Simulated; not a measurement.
# Heat capacity of HfSiO₄ from its phonons

Hafnon (HfSiO₄, space group I4₁/amd, No. 141), with a = 6.524 Å and c = 5.923 Å. The phonons behind the curve were computed with LDA by finite displacements in a 2 × 2 × 2 supercell (a plane-wave cutoff of 420 eV and 6 × 6 × 6 k-points for the unit cell), at the computed lattice constants.

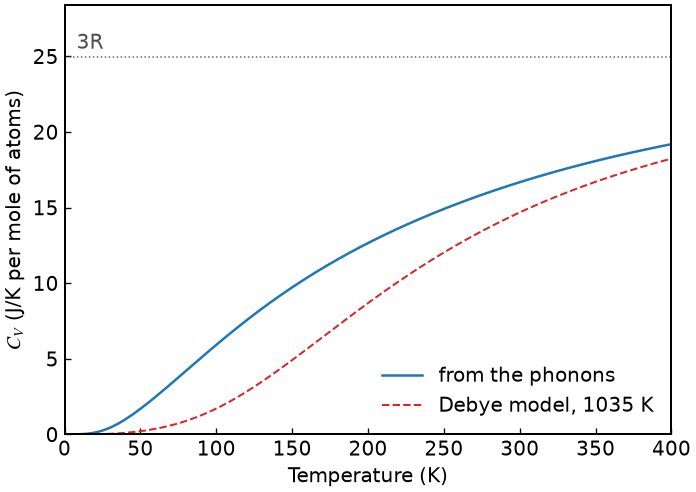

At 300 K the heat capacity is 16.7 J/K per mole of atoms, 67 % of the classical 3R = 24.9. Half of 3R is reached at 196 K. The highest phonon frequency is 1122 cm⁻¹, which corresponds to 1614 K: far below that temperature the stiffest modes are hardly excited. The dashed line is a Debye model with 1035 K, taken from the second moment of the spectrum. It departs most near 138 K, where it is 4.9 J/K lower than the sum over the computed modes. All of this is harmonic, at constant volume.

Measured cost: 26 min on 1 × NVIDIA GB200 (shared by up to 2 runs) with 18 threads of Arm Neoverse V2, shared host (finite-displacement phonons and thermal conductivity, LDA, HfSiO4, 12 atoms in the unit cell, k-mesh 6×6×6, cutoff 420 eV, supercell 2×2×2, third-order supercell 2×2×2, dense mesh 11×11×11).
